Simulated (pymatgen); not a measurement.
# Diffraction lines of TlBiSe₂

TlBiSe₂ is trigonal, space group R3̄m (No. 166). The neutron powder pattern was calculated from the crystal structure from 0° to 40° for neutrons of 1 Å (kinematic theory, the nuclei alone scatter, the atoms at rest). Only the 25 strongest lines are included. Each line is drawn as a peak 0.16° wide.

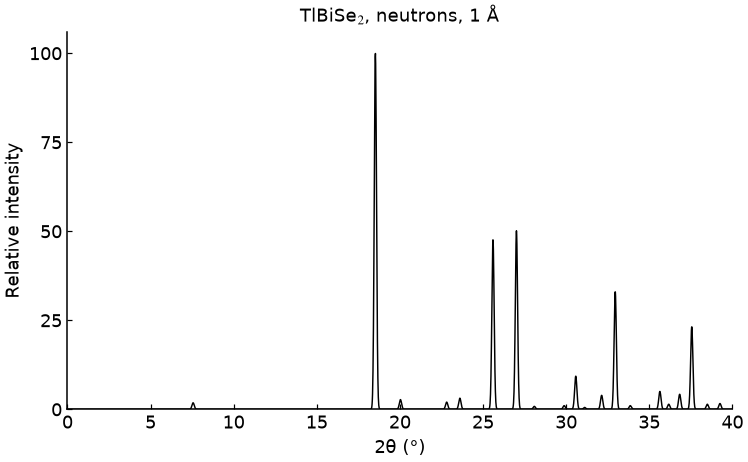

## Read from the plot

1. (110) stands at 27.01° and (0 0 12) at 30.58°. What are a and c of this trigonal cell?
2. What d belongs to the highest line, at 2θ = 18.52°?
3. Where would the line at 25.60° stand with neutrons of 1.54 Å?

## Answers

1. (110) gives a = d√(4(h² + hk + k²)/3) = 2.141 × 2.000 = 4.28 Å; (0 0 12) gives c = 12d = 12 × 1.896 = 22.75 Å.
2. d = λ / (2 sin θ) = 1.0000 / (2 × sin 9.260°) = 3.107 Å; the planes are (104).
3. The spacing stays at 2.257 Å, so sin θ = 1.54 / (2 × 2.257) = 0.3412 and 2θ = 39.9°.

Measured cost: 2 s on 1 thread of Arm Neoverse N1, shared host (pymatgen, neutron powder pattern, TlBiSe2).
